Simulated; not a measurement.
Run report: NiSi, single-point calculation

- system: NiSi (Pmmn, 4 atoms in the cell)
- method: DFT, PBE, plane waves, PAW, no spin polarisation

The structure derives from an entry of the Crystallography Open Database. Figures and captions count atoms from 1; the log counts them from 0 in places.

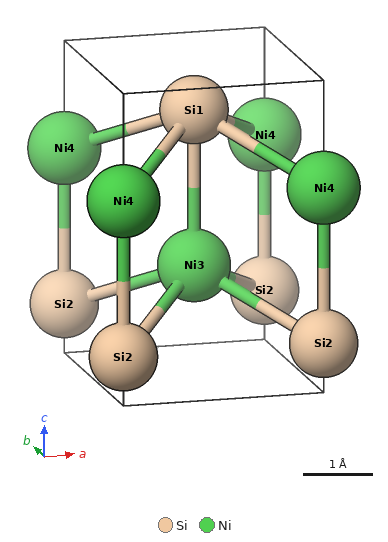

The structure (ball-and-stick view of the cell of the calculation, seen slightly off an axis; atoms are numbered from 1 in the order of the input). Near neighbours in the crystal (not all of them lie inside the picture): Si has 6 Ni at 2.34 to 2.40 Å; Ni has 6 Si at 2.34 to 2.40 Å.

The input
```yaml
crystal:
  lattice:
    - [3.0266196193, 0.0, 0.0]
    - [0.0, 3.2734995883, 0.0]
    - [0.0, 0.0, 4.697759409]
  atoms:
    - { symbol: Si, position: [0.5, 0.5, 0.8423] }
    - { symbol: Si, position: [0.0, 0.0, 0.1577] }
    - { symbol: Ni, position: [0.5, 0.5, 0.34422] }
    - { symbol: Ni, position: [0.0, 0.0, 0.65578] }
basis:
  ecutwfc: 420
  ecutrho_ratio: 4
kpoints:
  mp_grid: { grid: [12, 10, 8] }
hamiltonian:
  xc: pbe
scf:
  occupations: { method: methfessel_paxton, width: 0.15 }
  initial_density: { chi_scale: 0.1 }
output:
  forces: true
  stress: true
  write_density: true
  write_potential: true
  elf: true
  volumetric_format: npy
```

Launch command:
```bash
dft run input.yaml --threads 4 --pin off --max-ram 9216MiB --backend cpu --events-out ev --progress --plain --runs-dir out
```

The program's output
```
Engine: dft, x86_64-unknown-linux-gnu
Pseudopotentials: kind: paw
Pseudopotential: Si, paw, valence charge 4, recommended cutoff 420 eV (normal), Si.paw
Pseudopotential: Ni, paw, valence charge 18, recommended cutoff 420 eV (normal), Ni.paw
Functional definition: PBE
  parameter kappa = 0.804
  parameter beta = 0.06672455060314922
  exchange = pbe_x(kappa = kappa, mu = beta*pi^2/3)
  correlation = pbe_c(beta = beta)
Crystal: 4 atoms, lattice volume = 46.544 Å³
Basis set: ecut = 420 eV, 915 PW (Γ), exchange–correlation on 48×48×64 points (8 copies of the dense FFT grid, shifted against one another)
Bands: 27, of which v1, the nominal top of the filled ones, is band 22 counted from 1 (21 counted from 0)
Symmetry: 8 space group operations
Space group: Pmmn (ITA 59), of the structure as read, at distance tolerance 3.6e-5 Å
k-points: 210 of 960
Non-local potential: Si, projectors of the file, l = 0: 2, l = 1: 2, l = 2: 2
Non-local potential: Ni, projectors of the file, l = 0: 3, l = 1: 2, l = 2: 3, l = 3: 1
PAW form: soft (Blöchl's): semilocal exchange-correlation on the pseudo side does not see the compensation charge
PAW one-centre angular grid: Si, 110 points (default); XC on 64 Gauss nodes
PAW one-centre angular grid: Ni, 590 points (default); XC on 64 Gauss nodes
Initial density: superposition of atomic densities (chi_scale 0.1, normalization cell, long waves kept (reshape's long-wave potential 0.00 eV rms))
Initial wavefunctions: pseudopotential atomic-orbital guess
Functional: x = pbe(κ = 0.804, μ = 0.2195149727645171), c = pbe(β = 0.06672455060314922)
SCF iter   1: F=—  HF=-12953.631003 eV  |F-HF|=—  |Δ(HF+E_count)|=         —  Δρ=1.06e-1  dr2=4.99e0  ethr=3.10e-3  ⟨swp⟩=4.9  Hψ=21447  notcnv=0
preconditioner: auto → none  [insulator: Δε(μ)=0.102 eV  Ē_g=7.853 eV  σ=0.150 eV  W_gap=0.50  n_scr=16 (ndim 8)  ℏωp=28.8 eV  f_vac=0.000  D(μ)=0.92/eV (n_scr^D=2)  ε∞_Penn≈14.4]
SCF iter   2: F=—  HF=-12952.942669 eV  |F-HF|=—  |Δ(HF+E_count)|=   6.88e-1  S|Δr|=    0.00e0  Δρ=2.69e-2  dr2=3.42e-1  ethr=3.10e-3  ⟨swp⟩=2.9  Hψ=10381  notcnv=0  defer=134
SCF iter   3: F=—  HF=-12952.872641 eV  |F-HF|=—  |Δ(HF+E_count)|=   7.00e-2  S|Δr|=    0.00e0  Δρ=8.69e-3  dr2=1.76e-2  ethr=7.77e-4  ⟨swp⟩=2.2  Hψ=9227  notcnv=0  defer=134
SCF iter   4: F=—  HF=-12952.872147 eV  |F-HF|=—  |Δ(HF+E_count)|=   4.94e-4  S|Δr|=    0.00e0  Δρ=2.51e-3  dr2=2.31e-3  ethr=4.00e-5  ⟨swp⟩=2.1  Hψ=8865  notcnv=0  defer=131
SCF iter   5: F=—  HF=-12952.871604 eV  |F-HF|=—  |Δ(HF+E_count)|=   5.44e-4  S|Δr|=    0.00e0  Δρ=6.30e-4  dr2=3.12e-4  ethr=5.24e-6  ⟨swp⟩=2.0  Hψ=8595  notcnv=0  defer=128
SCF iter   6: F=—  HF=-12952.871547 eV  |F-HF|=—  |Δ(HF+E_count)|=   5.65e-5  S|Δr|=    0.00e0  Δρ=1.95e-4  dr2=1.24e-5  ethr=7.08e-7  ⟨swp⟩=2.0  Hψ=8085  notcnv=0  defer=127
SCF iter   7: F=—  HF=-12952.871539 eV  |F-HF|=—  |Δ(HF+E_count)|=   8.70e-6  S|Δr|=    0.00e0  Δρ=2.98e-5  dr2=6.62e-7  ethr=2.82e-8  ⟨swp⟩=2.1  Hψ=9258  notcnv=0  defer=127
SCF iter   8: F=-12952.871539 eV  HF=-12952.871539 eV  |F-HF|=2.40e-8  |Δ(HF+E_count)|=   1.02e-7  S|Δr|=    0.00e0  Δρ=6.81e-6  dr2=2.69e-8  ethr=2.27e-10  ⟨swp⟩=11.3  Hψ=41917  notcnv=0
SCF 1 converged in 8 iterations: F = -12952.871539 eV  dr2 = 2.69e-8
  greatest PAW one-centre occupation: 1.001 electrons in one spin orbital (limit 2), on the Ni atom at site 3 (counted from 0), in its partial waves of l = 1
SCF converged after 8 iterations
Stability not checked: this state was not tested for a lower state beside it, because cold or Methfessel-Paxton smearing, or corrected tetrahedra, fill the levels in a way that the test cannot read (fill_not_monotonic; see scf.lower_state_search)
Free energy (F): -12952.871539 eV
Harris-Foulkes:  -12952.871539 eV  (|F-HF|=2.40e-8)
Internal energy: -12952.871463 eV  (E = F + TS)
E sigma→0 (E₀):  -12952.871520 eV
Entropy (-TS):   -0.000076 eV (-0.019 meV/atom)
Fermi energy:    15.716304 eV
--- Per-component energies (eV) ---
  E_band       = -612.292119
  E_kinetic    = 656.859254
  E_local      = -8953.538384  (includes V_loc(G=0)·N_el)
  E_nonlocal   = 1321.303883
  E_hartree    = 3870.899180
  E_xc         = -284.840603
  E_vxc        = -318.848859  (∫ρ·V_xc dr)
  E_paw        = -4287.017733  (= ΣΔE_a)
  E_vpaw       = -1059.885972  (= ΣTr[D̂ρ^β])
  E_aug_tail   = 0.001156  (compensation charges beyond the density's cutoff)
  E_ewald      = -5276.538216
  E_smearing   = -0.000076  (= −TS)
  E_closure    = -0.000000  (closes the sum)
  Σ components = -12952.871539   (vs F -12952.871539, Δ=0.00e0)
--- Forces (eV/Å), atoms counted from 1 ---
  atom   1  Si     0.00000000     0.00000000     0.09400794
  atom   2  Si     0.00000000     0.00000000    -0.09400794
  atom   3  Ni     0.00000000     0.00000000    -0.12806601
  atom   4  Ni     0.00000000     0.00000000     0.12806601
  max |Σ_I F_I| component: 0.00e0 eV/Å
--- Stress (GPa, compression-positive) ---
        0.187859       0.000000       0.000000
        0.000000       1.370702       0.000000
        0.000000       0.000000       1.579126
  P = ⅓ Tr σ = 1.0459 GPa (10.459 kbar)
--- Band table (eV; the first three rows and the last of 210) ---
  k-point 0: bands = ["-88.2215", "-88.2128", "-48.7415", "-48.7158", "-48.6176", "-48.5825", "-48.5537", "-48.5249", "1.8767", "7.6116", "9.2452", "11.5872", "12.1999", "12.7495", "12.8985", "13.0322", "13.1398", "13.1558", "13.4160", "13.7829", "13.7920", "14.6340", "16.4664", "18.6688", "20.8035", "21.0563", "22.4937"]
  k-point 1: bands = ["-88.2215", "-88.2128", "-48.7415", "-48.7158", "-48.6176", "-48.5825", "-48.5537", "-48.5250", "1.9615", "7.0839", "9.5790", "11.6188", "12.1713", "12.7507", "12.9046", "13.0642", "13.0827", "13.1217", "13.3576", "13.7762", "14.1116", "14.8861", "16.6491", "18.6070", "20.5221", "20.7759", "22.0621"]
  k-point 2: bands = ["-88.2215", "-88.2128", "-48.7414", "-48.7161", "-48.6176", "-48.5825", "-48.5536", "-48.5250", "2.1982", "6.1724", "10.0100", "11.6978", "12.0981", "12.7550", "12.9199", "12.9200", "13.0115", "13.1139", "13.2294", "13.7594", "15.1599", "15.4959", "17.1389", "18.4584", "19.4918", "20.7129", "21.1566"]
  k-point 209: bands = ["-88.2163", "-88.2163", "-48.7276", "-48.7276", "-48.6105", "-48.6105", "-48.5439", "-48.5439", "8.4036", "8.4036", "9.0746", "9.0746", "10.8382", "10.8382", "12.1095", "12.1095", "12.9986", "12.9986", "13.7313", "13.7313", "14.1537", "14.1537", "15.3653", "15.3653", "16.6711", "16.6711", "23.9275"]
```

File rho_z.tsv
```
# z_ang	rho[e/angstrom^3]
# format = dft-planar-average/11
# lattice	3.026619619	0.000000000	0.000000000
# lattice	0.000000000	3.273499588	0.000000000
# lattice	0.000000000	0.000000000	4.697759409
# sites	4
# site	14	1.513309810	1.636749794	3.956922750
# site	14	0.000000000	0.000000000	0.740836659
# site	28	1.513309810	1.636749794	1.617062744
# site	28	0.000000000	0.000000000	3.080696665
0.000000	3.138240e-1
0.146805	3.105576e-1
0.293610	3.040741e-1
0.440415	3.001078e-1
0.587220	3.069859e-1
0.734025	3.313888e-1
0.880830	3.946722e-1
1.027635	5.474332e-1
1.174440	8.830486e-1
1.321245	1.497108e0
1.468050	2.254840e0
1.614855	2.624652e0
1.761660	2.236982e0
1.908465	1.452816e0
2.055270	8.224050e-1
2.202075	4.987214e-1
2.348880	4.057299e-1
2.495685	4.987214e-1
2.642490	8.224050e-1
2.789295	1.452816e0
2.936100	2.236982e0
3.082905	2.624652e0
3.229710	2.254840e0
3.376515	1.497108e0
3.523320	8.830486e-1
3.670125	5.474332e-1
3.816930	3.946722e-1
3.963735	3.313888e-1
4.110539	3.069859e-1
4.257344	3.001078e-1
4.404149	3.040741e-1
4.550954	3.105576e-1
```

File v_z.tsv
```
# z_ang	v_es[eV]	v_tot[eV]
# format = dft-planar-average/11
# xc	pbe
# density_cutoff_ev	1680
# datasets	Si=:simpson_from_first_knot:soft	Ni=:simpson_from_first_knot:soft
# lattice	3.026619619	0.000000000	0.000000000
# lattice	0.000000000	3.273499588	0.000000000
# lattice	0.000000000	0.000000000	4.697759409
# sites	4
# site	14	1.513309810	1.636749794	3.956922750
# site	14	0.000000000	0.000000000	0.740836659
# site	28	1.513309810	1.636749794	1.617062744
# site	28	0.000000000	0.000000000	3.080696665
0.000000	9.531436e0	-1.518849e0
0.146805	8.829849e0	-2.243420e0
0.293610	7.283552e0	-4.017417e0
0.440415	5.601832e0	-6.074702e0
0.587220	4.168325e0	-7.828991e0
0.734025	3.096646e0	-9.178230e0
0.880830	2.117307e0	-1.045521e1
1.027635	1.234202e0	-1.161909e1
1.174440	7.441394e-1	-1.224687e1
1.321245	8.829387e-1	-1.217496e1
1.468050	1.603117e0	-1.153248e1
1.614855	2.626347e0	-1.040923e1
1.761660	4.035468e0	-8.657437e0
1.908465	5.970388e0	-6.258764e0
2.055270	8.221225e0	-3.475545e0
2.202075	1.022173e1	-1.017861e0
2.348880	1.102889e1	-2.703744e-2
2.495685	1.022173e1	-1.017861e0
2.642490	8.221225e0	-3.475545e0
2.789295	5.970388e0	-6.258764e0
2.936100	4.035468e0	-8.657437e0
3.082905	2.626347e0	-1.040923e1
3.229710	1.603117e0	-1.153248e1
3.376515	8.829387e-1	-1.217496e1
3.523320	7.441394e-1	-1.224687e1
3.670125	1.234202e0	-1.161909e1
3.816930	2.117307e0	-1.045521e1
3.963735	3.096646e0	-9.178230e0
4.110539	4.168325e0	-7.828991e0
4.257344	5.601832e0	-6.074702e0
4.404149	7.283552e0	-4.017417e0
4.550954	8.829849e0	-2.243420e0
```

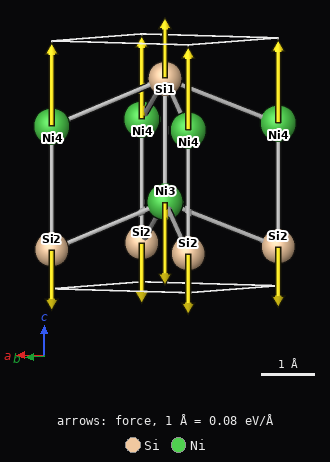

Forces on the atoms as yellow arrows (ball-and-stick view of the cell of the calculation, seen at an oblique angle; atoms are numbered from 1 in the order of the input). The largest act on Ni3, Ni4 (0.13 eV/Å); Si1, Si2 (0.09 eV/Å). The geometry is not a stationary point of this energy.

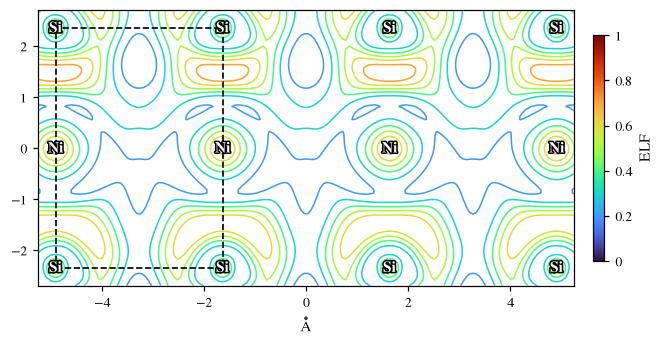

ELF on the (100) plane of the conventional cell. Atoms in the plane: Si and Ni. Si–Ni (2.34 Å): the ELF is about 0.45 at the midpoint. The strong features right at Ni lie inside the PAW spheres (semicore, d or f shells) and say nothing about bonding. Core electrons are frozen (PAW), so the fields are smoothed inside the atomic spheres.

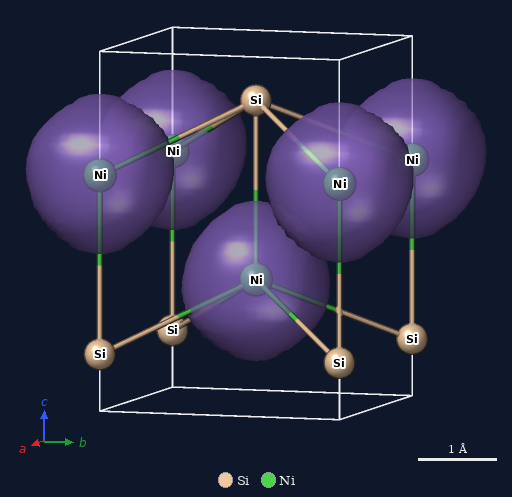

Isosurface of the valence pseudo-density at 0.5 e/Å³ (purple), seen slightly off an axis. Sticks mark near contacts. The outline is the cell set on symmetry axes. At this value the density breaks into separate islands; it holds about 70 % of the electrons treated as valence (semicore included). It is pinched off along the Si–Ni (2.34 Å) and Si–Ni (2.40 Å) contacts. On the grid the lowest density along these lines, outside the cores, is 0.43 e/Å³ (Si–Ni, 2.34 Å) and 0.41 e/Å³ (Si–Ni, 2.40 Å).

Key numbers

| quantity | value |
| --- | --- |
| outcome | converged |
| space group (tolerance 0.01 Å) | Pmmn (59) |
| electrons treated | 44 |
| free energy | −12952.8715 eV |
| Fermi energy | 15.716 eV |
| pressure | 1.05 GPa |
| largest force (length of the vector) | 0.128 eV/Å |
| hardware | 4 threads of AMD EPYC (Zen 3), 189 GiB of memory available, shared host |
| wall time | 7.6 s (CPU time 27 s) |
| peak memory | 0.52 GiB |

Notes

Settings chosen away from the usual ones: scf.initial_density.chi_scale = 0.1, scf.occupations.method = "methfessel_paxton", scf.occupations.width = 0.15. The run has no spin polarisation, so a magnetic state may lie lower.
